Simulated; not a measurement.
# YPt3: a trial structure relaxed, part 3 of 3

Aim: relax YPt3 from this start, Ni3Sn (D0_19) type (P6_3/mmc, No. 194), and see where it ends.

DFT PBE, scalar-relativistic, plane waves, PAW. Earlier steps stand in the parts before.

### Step 4. The relaxation (candidate A)

Contents of input.yaml:

```yaml
crystal:
  lattice:
    - [5.8092613421, 0.0, 0.0]
    - [-2.904630671, 5.0309678995, 0.0]
    - [0.0, 0.0, 4.8426205204]
  atoms:
    - { symbol: "Y", position: [0.3333333333, 0.6666666667, 0.25] }
    - { symbol: "Y", position: [0.6666666667, 0.3333333333, 0.75] }
    - { symbol: Pt, position: [0.8386456001, 0.6772912001, 0.25] }
    - { symbol: Pt, position: [0.1613543999, 0.8386456001, 0.75] }
    - { symbol: Pt, position: [0.3227087999, 0.1613543999, 0.25] }
    - { symbol: Pt, position: [0.1613543999, 0.3227087999, 0.75] }
    - { symbol: Pt, position: [0.8386456001, 0.1613543999, 0.25] }
    - { symbol: Pt, position: [0.6772912001, 0.8386456001, 0.75] }
basis:
  ecutwfc: 420
kpoints:
  mp_grid: { grid: [6, 6, 8] }
hamiltonian:
  xc: pbe
scf:
  occupations: { method: gaussian, width: 0.1 }
output:
  forces: true
  stress: true
  eigenvalues: true
relax:
  adjacent_minimum: "off"
  f_tol: 0.01
  max_steps: 80
  cell: { stress_tol: 0.05 }
```

Run with:

```
> dft run input.yaml --threads 1 --pin off --max-ram 2560MiB --backend cpu --events-out ev --progress --plain --runs-dir out
```

The program printed:

```text
Warning: RAYON_NUM_THREADS=1 ignored (pool sized by the plan → 1); use --threads N
Engine: dft, x86_64-unknown-linux-gnu
Pseudopotentials: kind: paw
Pseudopotential: Y, paw, valence charge 11, recommended cutoff 420 eV (normal), Y.paw
Pseudopotential: Pt, paw, valence charge 18, recommended cutoff 420 eV (normal), Pt.paw
Functional definition: PBE
  parameter kappa = 0.804
  parameter beta = 0.06672455060314922
  exchange = pbe_x(kappa = kappa, mu = beta*pi^2/3)
  correlation = pbe_c(beta = beta)
Crystal: 8 atoms, lattice volume = 141.531 Å³
Basis set: ecut = 420 eV, 2765 PW (Γ), exchange–correlation on 80×80×72 points (8 copies of the dense FFT grid, shifted against one another)
Bands: 78, of which v1, the nominal top of the filled ones, is band 65 counted from 1 (64 counted from 0)
Symmetry: 24 space group operations
Space group: P63/mmc (ITA 194), of the structure as read, at distance tolerance 5.2e-5 Å
k-points: 35 of 288
Non-local potential: Y, projectors of the file, l = 0: 3, l = 1: 2, l = 2: 2, l = 3: 1
Non-local potential: Pt, projectors of the file, l = 0: 3, l = 1: 2, l = 2: 2, l = 3: 1
PAW form: soft (Blöchl's): semilocal exchange-correlation on the pseudo side does not see the compensation charge
PAW one-centre angular grid: Y, 590 points (default); XC on 64 Gauss nodes
PAW one-centre angular grid: Pt, 590 points (default); XC on 64 Gauss nodes
Initial density: superposition of atomic densities (neutral atoms: chi_scale 0, normalization atom), corrected by the library's trained network
Initial wavefunctions: pseudopotential atomic-orbital guess
Functional: x = pbe(κ = 0.804, μ = 0.2195149727645171), c = pbe(β = 0.06672455060314922)
SCF iter   1: F=—  HF=-82842.872751 eV  |F-HF|=—  |Δ(HF+E_count)|=         —  Δρ=4.86e-3  dr2=1.92e-2  ethr=1.77e-3  ⟨swp⟩=5.2  Hψ=8395  notcnv=0  defer=34
preconditioner: auto → Kerker (q_TF=auto, 2.690 Å⁻¹)  [metal: Δε(μ)=0.012 eV  Ē_g=9.310 eV  σ=0.100 eV  W_gap=0.07  n_scr=46 (ndim 8)  ℏωp=27.6 eV  f_vac=0.000  D(μ)=6.44/eV (n_scr^D=58)]
SCF iter   2: F=—  HF=-82842.877980 eV  |F-HF|=—  |Δ(HF+E_count)|=   5.23e-3  Δρ=2.55e-3  dr2=6.19e-3  ethr=1.48e-5  ⟨swp⟩=1.9  Hψ=3903  notcnv=0  defer=65
SCF iter   3: F=—  HF=-82842.877660 eV  |F-HF|=—  |Δ(HF+E_count)|=   3.20e-4  Δρ=4.20e-4  dr2=2.64e-4  ethr=4.76e-6  ⟨swp⟩=2.0  Hψ=3637  notcnv=0  defer=65
SCF iter   4: F=—  HF=-82842.877648 eV  |F-HF|=—  |Δ(HF+E_count)|=   1.21e-5  Δρ=1.03e-4  dr2=2.24e-5  ethr=2.03e-7  ⟨swp⟩=2.1  Hψ=3569  notcnv=0  defer=65
SCF iter   5: F=—  HF=-82842.877643 eV  |F-HF|=—  |Δ(HF+E_count)|=   5.39e-6  Δρ=3.32e-5  dr2=1.87e-6  ethr=1.73e-8  ⟨swp⟩=2.1  Hψ=3572  notcnv=0  defer=65
SCF iter   6: F=-82842.877643 eV  HF=-82842.877643 eV  |F-HF|=1.74e-8  |Δ(HF+E_count)|=   1.19e-7  Δρ=5.69e-6  dr2=4.79e-8  ethr=7.69e-11  ⟨swp⟩=6.9  Hψ=10714  notcnv=0
SCF 1 converged in 6 iterations: F = -82842.877643 eV  dr2 = 4.79e-8
relax step   1: F+E_penalty+E_count = -82842.87764290 eV  Δ(F+E_penalty+E_count) = +0.000e0 eV  max|allowed force component| = 3.270e-2 eV/Å  Δτ_max = 0.0000 Å  P = +0.559 GPa  Ω = 141.531 Å³  (6 SCF iters, dr2 threshold 1.00e-7 eV, accepted)
Crystal: 8 atoms, lattice volume = 143.202 Å³
Basis set: ecut = 420 eV, 2775 PW (Γ), exchange–correlation on 80×80×72 points (8 copies of the dense FFT grid, shifted against one another)
Initial density: handed on by an earlier stage of this run
Initial wavefunctions: those handed on with the density
iter 1 solved again at ethr=2.88e-5 eV; its pass at ethr=3.10e-3 eV (dr2=3.75e-2 eV) is discarded
SCF iter   1: F=—  HF=-82842.909920 eV  |F-HF|=—  |Δ(HF+E_count)|=         —  Δρ=6.58e-3  dr2=3.62e-2  ethr=2.88e-5  ⟨swp⟩=2.0  Hψ=12008  notcnv=0
preconditioner: auto → Kerker (q_TF=auto, 2.685 Å⁻¹)  [metal: Δε(μ)=0.015 eV  Ē_g=9.261 eV  σ=0.100 eV  W_gap=0.08  n_scr=46 (ndim 8)  ℏωp=27.4 eV  f_vac=0.000  D(μ)=5.58/eV (n_scr^D=44)]
SCF iter   2: F=—  HF=-82842.904332 eV  |F-HF|=—  |Δ(HF+E_count)|=   5.59e-3  Δρ=3.50e-3  dr2=1.26e-2  ethr=2.78e-5  ⟨swp⟩=1.0  Hψ=2730  notcnv=0
SCF iter   3: F=—  HF=-82842.901432 eV  |F-HF|=—  |Δ(HF+E_count)|=   2.90e-3  Δρ=4.93e-4  dr2=4.58e-4  ethr=9.69e-6  ⟨swp⟩=2.0  Hψ=3734  notcnv=0
SCF iter   4: F=—  HF=-82842.901323 eV  |F-HF|=—  |Δ(HF+E_count)|=   1.09e-4  Δρ=1.21e-4  dr2=2.91e-5  ethr=3.52e-7  ⟨swp⟩=2.1  Hψ=3889  notcnv=0
SCF iter   5: F=—  HF=-82842.901319 eV  |F-HF|=—  |Δ(HF+E_count)|=   4.02e-6  Δρ=3.35e-5  dr2=1.14e-6  ethr=2.24e-8  ⟨swp⟩=2.1  Hψ=3985  notcnv=0
SCF iter   6: F=-82842.901319 eV  HF=-82842.901319 eV  |F-HF|=1.72e-8  |Δ(HF+E_count)|=   9.27e-8  Δρ=6.10e-6  dr2=5.23e-8  ethr=6.15e-10  ⟨swp⟩=5.1  Hψ=9764  notcnv=0
SCF 2 converged in 6 iterations: F = -82842.901319 eV  dr2 = 5.23e-8
relax step   2: F+E_penalty+E_count = -82842.90131908 eV  Δ(F+E_penalty+E_count) = -2.368e-2 eV  max|allowed force component| = 1.936e-3 eV/Å  Δτ_max = 0.0160 Å  P = -1.044 GPa  Ω = 143.202 Å³  energy of the carried Pulay correction = -4.814e-4 eV  (6 SCF iters, dr2 threshold 8.00e-7 eV, accepted)
Crystal: 8 atoms, lattice volume = 141.825 Å³
Basis set: ecut = 420 eV, 2763 PW (Γ), exchange–correlation on 80×80×72 points (8 copies of the dense FFT grid, shifted against one another)
iter 1 solved again at ethr=1.21e-5 eV; its pass at ethr=3.10e-3 eV (dr2=1.58e-2 eV) is discarded
SCF iter   1: F=—  HF=-82842.911782 eV  |F-HF|=—  |Δ(HF+E_count)|=         —  Δρ=2.49e-3  dr2=1.39e-2  ethr=1.21e-5  ⟨swp⟩=2.0  Hψ=11066  notcnv=0
preconditioner: auto → Kerker (q_TF=auto, 2.689 Å⁻¹)  [metal: Δε(μ)=0.032 eV  Ē_g=9.291 eV  σ=0.100 eV  W_gap=0.17  n_scr=46 (ndim 8)  ℏωp=27.5 eV  f_vac=0.000  D(μ)=6.46/eV (n_scr^D=58)]
SCF iter   2: F=—  HF=-82842.910092 eV  |F-HF|=—  |Δ(HF+E_count)|=   1.69e-3  Δρ=1.31e-3  dr2=4.73e-3  ethr=1.07e-5  ⟨swp⟩=1.0  Hψ=2730  notcnv=0
SCF iter   3: F=—  HF=-82842.909172 eV  |F-HF|=—  |Δ(HF+E_count)|=   9.21e-4  Δρ=2.63e-4  dr2=2.70e-4  ethr=3.64e-6  ⟨swp⟩=1.6  Hψ=2886  notcnv=0
SCF iter   4: F=—  HF=-82842.909088 eV  |F-HF|=—  |Δ(HF+E_count)|=   8.40e-5  Δρ=7.20e-5  dr2=8.79e-6  ethr=2.08e-7  ⟨swp⟩=2.0  Hψ=3556  notcnv=0
iter 5 did not close the SCF: its close was put off for the readings that it lacked (scf_convergence_deferred on its scf_iter line)
SCF iter   5: F=-82842.909086 eV  HF=-82842.909086 eV  |F-HF|=3.14e-8  |Δ(HF+E_count)|=   1.48e-6  Δρ=1.20e-5  dr2=1.31e-7  ethr=6.76e-9  ⟨swp⟩=2.0  Hψ=3884  notcnv=0
SCF iter   6: F=-82842.909086 eV  HF=-82842.909086 eV  |F-HF|=1.11e-9  |Δ(HF+E_count)|=   4.88e-8  Δρ=2.89e-6  dr2=9.66e-9  ethr=1.01e-10  ⟨swp⟩=2.1  Hψ=8523  notcnv=0
SCF 3 converged in 6 iterations: F = -82842.909086 eV  dr2 = 9.66e-9
relax step   3: F+E_penalty+E_count = -82842.90908640 eV  Δ(F+E_penalty+E_count) = -7.767e-3 eV  max|allowed force component| = 2.876e-2 eV/Å  Δτ_max = 0.0028 Å  P = +0.436 GPa  Ω = 141.825 Å³  energy of the carried Pulay correction = -8.504e-5 eV  (6 SCF iters, dr2 threshold 8.00e-7 eV, accepted)
[... 12 lines left out ...]
relax step   4: F+E_penalty+E_count = -82842.90979578 eV  Δ(F+E_penalty+E_count) = -7.094e-4 eV  max|allowed force component| = 1.342e-2 eV/Å  Δτ_max = 0.0033 Å  P = -0.031 GPa  Ω = 142.155 Å³  energy of the carried Pulay correction = -1.803e-4 eV  (6 SCF iters, dr2 threshold 8.00e-7 eV, accepted)
[... 12 lines left out ...]
relax step   5: F+E_penalty+E_count = -82842.90983683 eV  Δ(F+E_penalty+E_count) = -4.105e-5 eV  max|allowed force component| = 6.922e-4 eV/Å  Δτ_max = 0.0010 Å  P = -0.004 GPa  Ω = 142.149 Å³  energy of the carried Pulay correction = -1.787e-4 eV  (6 SCF iters, dr2 threshold 1.13e-8 eV, accepted)
Basis set: ecut = 420 eV, 2799 PW (Γ), exchange–correlation on 80×80×64 points (8 copies of the dense FFT grid, shifted against one another)
Initial wavefunctions: pseudopotential atomic-orbital guess (no wavefunctions were taken with the density)
iter 1 solved again at ethr=5.08e-8 eV; its pass at ethr=3.10e-3 eV (dr2=6.60e-5 eV) is discarded
SCF iter   1: F=—  HF=-82842.910004 eV  |F-HF|=—  |Δ(HF+E_count)|=         —  Δρ=7.71e-5  dr2=5.08e-7  ethr=5.08e-8  ⟨swp⟩=3.0  Hψ=14884  notcnv=0
preconditioner: auto → Kerker (q_TF=auto, 2.688 Å⁻¹)  [metal: Δε(μ)=0.010 eV  Ē_g=9.291 eV  σ=0.100 eV  W_gap=0.06  n_scr=46 (ndim 8)  ℏωp=27.5 eV  f_vac=0.000  D(μ)=6.26/eV (n_scr^D=58)]
SCF iter   2: F=—  HF=-82842.909987 eV  |F-HF|=—  |Δ(HF+E_count)|=   1.77e-5  Δρ=3.87e-5  dr2=1.13e-7  ethr=3.91e-10  ⟨swp⟩=2.1  Hψ=3938  notcnv=0
SCF iter   3: F=—  HF=-82842.909992 eV  |F-HF|=—  |Δ(HF+E_count)|=   5.11e-6  Δρ=3.02e-6  dr2=2.29e-9  ethr=8.66e-11  ⟨swp⟩=2.0  Hψ=4016  notcnv=0
iter 4 did not close the SCF: its close was put off for the readings that it lacked (scf_convergence_deferred on its scf_iter line)
SCF iter   4: F=-82842.909992 eV  HF=-82842.909992 eV  |F-HF|=1.46e-11  |Δ(HF+E_count)|=   1.96e-8  Δρ=3.06e-7  dr2=3.01e-11  ethr=1.76e-12  ⟨swp⟩=2.1  Hψ=4563  notcnv=0
iter 5 did not close the SCF: its close was put off for the readings that it lacked (scf_convergence_deferred on its scf_iter line)
SCF iter   5: F=-82842.909992 eV  HF=-82842.909992 eV  |F-HF|=0.00e0  |Δ(HF+E_count)|=  4.37e-11  Δρ=7.78e-8  dr2=3.28e-12  ethr=1.00e-12  ⟨swp⟩=1.0  Hψ=2730  notcnv=0
iter 6 did not close the SCF: its close was put off for the readings that it lacked (scf_convergence_deferred on its scf_iter line)
SCF iter   6: F=-82842.909992 eV  HF=-82842.909992 eV  |F-HF|=0.00e0  |Δ(HF+E_count)|=    0.00e0  Δρ=1.12e-8  dr2=1.91e-13  ethr=1.00e-12  ⟨swp⟩=1.0  Hψ=2730  notcnv=0
iter 7 did not close the SCF: its close was put off for the readings that it lacked (scf_convergence_deferred on its scf_iter line)
SCF iter   7: F=-82842.909992 eV  HF=-82842.909992 eV  |F-HF|=0.00e0  |Δ(HF+E_count)|=    0.00e0  Δρ=2.70e-9  dr2=1.30e-14  ethr=1.00e-12  ⟨swp⟩=1.0  Hψ=2730  notcnv=0
SCF iter   8: F=-82842.909992 eV  HF=-82842.909992 eV  |F-HF|=1.46e-11  |Δ(HF+E_count)|=  1.46e-11  Δρ=5.76e-10  dr2=4.30e-16  ethr=1.00e-12  ⟨swp⟩=1.0  Hψ=5600  notcnv=0
SCF 6 converged in 8 iterations: F = -82842.909992 eV  dr2 = 4.30e-16
relax step   6: F+E_penalty+E_count = -82842.90999178 eV  Δ(F+E_penalty+E_count) = -1.550e-4 eV  max|allowed force component| = 7.380e-4 eV/Å  Δτ_max = 0.0000 Å  P = -0.006 GPa  Ω = 142.149 Å³  stress off target by 5.88e-3 GPa  SCF on the basis re-selected at this cell (its energy is not comparable with the rows above)  (8 SCF iters)
basis re-selected at this cell: Δ(F+E_penalty+E_count) = -1.550e-4 eV, ΔP = -0.002 GPa vs the last step (what re-selecting the basis moved, of the pressure what is left beyond the Pulay correction that the steps carried, after the strain that the cell walked since its last selection, with what the two solves' SCF thresholds leave and, on support functions, any second-order correction that the steps lacked; it is no measure of the basis error at this ecutwfc). The dense FFT grid was sized anew with the basis: this SCF ran on 40×40×32 points, the steps before it on 40×40×36, so part of this shift can come from that change (see relax.cell in the input reference). This SCF's stress stands 5.88e-3 GPa from its target on what of the cell is left free (relax.cell.stress_tol is 5.00e-2 GPa) and its largest allowed force component is 7.38e-4 eV/Å (relax.f_tol is 1.00e-2 eV/Å): within both
SCF converged after 8 iterations
Free energy (F): -82842.909992 eV
Harris-Foulkes:  -82842.909992 eV  (|F-HF|=1.46e-11)
Internal energy: -82842.878691 eV  (E = F + TS)
E sigma→0 (E₀):  -82842.894341 eV
Entropy (-TS):   -0.031301 eV (-3.913 meV/atom)
Fermi energy:    18.734221 eV
--- Per-component energies (eV) ---
  E_band       = -1230.415023
  E_kinetic    = 4446.704866
  E_local      = -11613.764283  (includes V_loc(G=0)·N_el)
  E_nonlocal   = 1298.531412
  E_hartree    = 4350.882156
  E_xc         = -1922.605044
  E_vxc        = -2221.900416  (∫ρ·V_xc dr)
  E_paw        = -62376.346792  (= ΣΔE_a)
  E_vpaw       = -1841.752152  (= ΣTr[D̂ρ^β])
  E_aug_tail   = 0.001239  (compensation charges beyond the density's cutoff)
  E_ewald      = -17026.282244
  E_smearing   = -0.031301  (= −TS)
  E_closure    = 0.000000  (closes the sum)
  Σ components = -82842.909992   (vs F -82842.909992, Δ=0.00e0)
--- Forces (eV/Å), atoms counted from 1 ---
  atom   1  Y      0.00000000    -0.00000000     0.00000000
  atom   2  Y     -0.00000000     0.00000000    -0.00000000
  atom   3  Pt    -0.00000000    -0.00073800     0.00000000
  atom   4  Pt     0.00063913    -0.00036900     0.00000000
  atom   5  Pt     0.00063913     0.00036900     0.00000000
  atom   6  Pt     0.00000000     0.00073800     0.00000000
  atom   7  Pt    -0.00063913     0.00036900    -0.00000000
  atom   8  Pt    -0.00063913    -0.00036900    -0.00000000
  max |Σ_I F_I| component: 1.23e-17 eV/Å
--- Stress (GPa, compression-positive) ---
       -0.005883       0.000000      -0.000000
        0.000000      -0.005883      -0.000000
        0.000000      -0.000000      -0.005707
  P = ⅓ Tr σ = -0.0058 GPa (-0.058 kbar)
--- Band table (eV; the first three rows and the last of 35) ---
  k-point 0: bands = ["-79.1199", "-79.1085", "-79.1085", "-79.1074", "-79.1023", "-79.1023", "-33.4617", "-33.4573", "-33.4138", "-33.4058", "-33.4058", "-33.3906", "-33.3906", "-33.3887", "-33.3887", "-33.3424", "-33.2847", "-33.2847", "-33.2729", "-33.2501", "-33.2496", "-33.2496", "-33.2483", "-33.2483", "-22.7026", "-22.6917", "-2.8634", "-2.8634", "-2.8230", "-2.7957", "-2.7957", "-2.7550", "10.6554", "13.1201", "13.4996", "13.4996", "13.6498", "13.6498", "13.6980", "13.9215", "14.3057", "14.3057", "14.3442", "15.4849", "15.8157", "15.8157", "15.9197", "16.1300", "16.1300", "16.5890", "16.6805", "16.6805", "16.7924", "16.7924", "17.0815", "17.0815", "17.1262", "17.1262", "17.3625", "17.3625", "18.2707", "18.6520", "18.6757", "18.8573", "18.9112", "19.6979", "20.5750", "20.5750", "20.7893", "20.7893", "22.6308", "22.6308", "23.4259", "23.4259", "24.3185", "25.0188", "25.0188", "25.0257"]
  k-point 1: bands = ["-79.1194", "-79.1083", "-79.1083", "-79.1079", "-79.1025", "-79.1025", "-33.4593", "-33.4569", "-33.4217", "-33.4217", "-33.4098", "-33.3965", "-33.3965", "-33.3679", "-33.3679", "-33.3398", "-33.2834", "-33.2834", "-33.2756", "-33.2571", "-33.2498", "-33.2498", "-33.2481", "-33.2481", "-22.7020", "-22.6919", "-2.8599", "-2.8599", "-2.8236", "-2.7972", "-2.7972", "-2.7615", "10.8031", "13.0949", "13.3237", "13.3237", "13.6979", "13.6979", "13.7428", "13.7682", "14.5706", "14.5706", "14.5958", "15.4578", "15.4578", "15.5782", "15.6135", "16.1818", "16.1818", "16.5717", "16.6860", "16.6860", "16.7326", "16.7326", "16.7363", "16.7363", "17.4416", "17.4416", "17.8701", "17.8701", "18.3841", "18.6232", "18.6276", "18.7044", "18.9018", "19.5152", "20.5427", "20.5427", "20.8006", "20.8006", "22.4862", "22.4862", "22.9739", "22.9739", "24.6235", "24.8400", "24.8400", "25.2298"]
  k-point 2: bands = ["-79.1181", "-79.1092", "-79.1076", "-79.1076", "-79.1032", "-79.1032", "-33.4556", "-33.4551", "-33.4363", "-33.4363", "-33.4107", "-33.4107", "-33.3961", "-33.3396", "-33.3396", "-33.3323", "-33.2831", "-33.2820", "-33.2820", "-33.2768", "-33.2503", "-33.2503", "-33.2483", "-33.2483", "-22.7003", "-22.6926", "-2.8504", "-2.8504", "-2.8243", "-2.8021", "-2.8021", "-2.7781", "11.2207", "12.9962", "13.1434", "13.1434", "13.6837", "13.8025", "13.8025", "13.8566", "14.8114", "14.8114", "14.8680", "14.8680", "14.8931", "15.0757", "15.8531", "16.3541", "16.3541", "16.4729", "16.5227", "16.5227", "16.7606", "16.7606", "16.9312", "16.9312", "17.5213", "17.5797", "17.5797", "18.1588", "18.5916", "18.5916", "18.7003", "18.8751", "19.3738", "19.5391", "20.4455", "20.4455", "20.8380", "20.8380", "22.0557", "22.0557", "22.1653", "22.1653", "24.5682", "24.5682", "24.7108", "24.7123"]
  k-point 34: bands = ["-79.1117", "-79.1117", "-79.1073", "-79.1073", "-79.1054", "-79.1054", "-33.4305", "-33.4305", "-33.4240", "-33.4240", "-33.4160", "-33.4160", "-33.3333", "-33.3333", "-33.3167", "-33.3167", "-33.3063", "-33.3063", "-33.2951", "-33.2951", "-33.2820", "-33.2820", "-33.2647", "-33.2647", "-22.6928", "-22.6928", "-2.8875", "-2.8875", "-2.8556", "-2.8556", "-2.7790", "-2.7790", "13.3906", "13.3906", "13.8827", "13.8827", "14.2114", "14.2114", "14.8059", "14.8059", "15.0318", "15.0318", "15.1988", "15.1988", "15.2776", "15.2776", "15.4409", "15.4409", "15.7520", "15.7520", "16.0397", "16.0397", "16.2205", "16.2205", "16.5564", "16.5564", "16.9719", "16.9719", "17.3980", "17.3980", "17.5962", "17.5962", "17.7480", "17.7480", "18.4562", "18.4562", "19.1217", "19.1217", "21.3325", "21.3325", "22.1357", "22.1357", "23.2103", "23.2103", "23.5408", "23.5408", "23.7101", "23.7101"]
--- Relaxed structure (5 steps of the walk, 5 accepted, 1 SCFs on fresh bases) ---
  F+E_penalty+E_count = -82842.90999178 eV   max|allowed force component| = 7.380e-4 eV/Å   (the final SCF, on the basis selected at the relaxed cell)
  cell:  # Å, volume = 142.1494 Å³
    - [5.875628697284731, -2.919727850959433e-11, -7.277553386964897e-19]
    - [-2.93781434861708, 5.088443715068043, 3.638776693451144e-19]
    - [-6.066593891129366e-19, 8.971591004693609e-34, 4.754510649619308]
  atoms:
    - { symbol: Y, position: [0.3333333333333333, 0.6666666666666666, 0.24999999999999997] }
    - { symbol: Y, position: [0.6666666666666666, 0.33333333333333326, 0.7499999999999999] }
    - { symbol: Pt, position: [0.8397371504695615, 0.6794743009391234, 0.24999999999999997] }
    - { symbol: Pt, position: [0.16026284953043812, 0.8397371504695614, 0.7499999999999999] }
    - { symbol: Pt, position: [0.32052569906087636, 0.16026284953043818, 0.24999999999999997] }
    - { symbol: Pt, position: [0.16026284953043818, 0.32052569906087636, 0.7499999999999999] }
    - { symbol: Pt, position: [0.8397371504695617, 0.16026284953043815, 0.24999999999999997] }
    - { symbol: Pt, position: [0.6794743009391235, 0.8397371504695617, 0.7499999999999999] }
```

It took 1.9 min on 1 thread of Intel Xeon 6975P-C (Granite Rapids), shared host; peak memory 0.61 GiB.

The steps of the relaxation:

| step | E - E(step 1) (eV/cell) | largest force component (eV/Å) | pressure (GPa) | volume (Å³) |
| --- | --- | --- | --- | --- |
| 1 | 0.0000 | 0.0327 | 0.56 | 141.53 |
| 2 | -0.0237 | 0.0019 | -1.04 | 143.20 |
| 3 | -0.0314 | 0.0288 | 0.44 | 141.83 |
| 4 | -0.0322 | 0.0134 | -0.03 | 142.16 |
| 5 | -0.0322 | 0.0007 | 0.00 | 142.15 |
| 6 | -0.0323 | 0.0007 | -0.01 | 142.15 |

Step 1 is the start. Step 6 repeats the geometry before it on a plane-wave basis chosen anew for that cell, so its energy need not be comparable with the rows above.

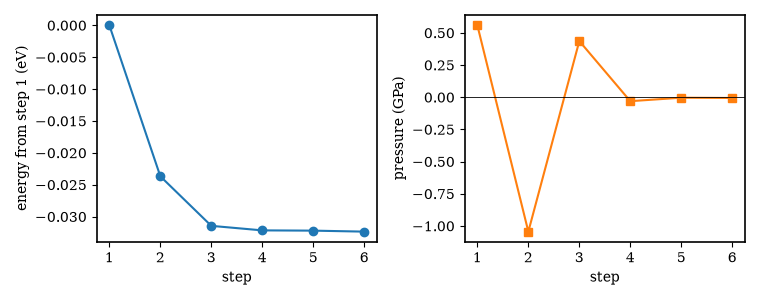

Energy and pressure along the relaxation.

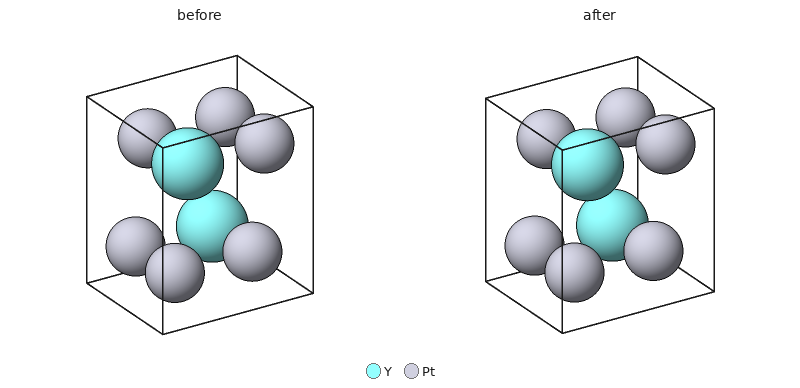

Before and after, at one scale.

|  | before | after | change |
| --- | --- | --- | --- |
| a (Å) | 5.809 | 5.876 | +1.1 % |
| b (Å) | 5.809 | 5.876 | +1.1 % |
| c (Å) | 4.843 | 4.755 | -1.8 % |
| volume (Å³/atom) | 17.69 | 17.77 | +0.4 % |
| shortest distance (Å) | 2.812 | 2.825 | +0.5 % |
| space group (0.01 Å) | P6_3/mmc | P6_3/mmc | same |

Forces and stress were held to the start's 24 operations: a distortion of lower symmetry was not tested.

### Step 5. What came out

The summary covers parts 1 to 3.

Formation energies count from the elements, computed with the same settings in runs not shown here.

Rows marked E are candidates relaxed earlier by the same steps.

```
candidate                                                 start  space group at the end  atoms  volume (Å³/atom)  energy above the lowest (meV/atom)  gap on the mesh (eV)  formation energy (eV/atom)
       E1  structure reported for this formula (Pm-3m, No. 221)                   Pm-3m      4             17.52                                 0.0                  0.00                      -0.985
        A                Ni3Sn (D0_19) type (P6_3/mmc, No. 194)                P6_3/mmc      8             17.77                                54.2                  0.00                      -0.931
```

What this shows: The lowest is E1, in Pm-3m; A follows 54 meV/atom higher. The ranking holds among these candidates alone. With -0.99 eV/atom the lowest lies under the elements, which doesn't yet make it stable against other compounds of them. The runs treat Pt without spin-orbit coupling.
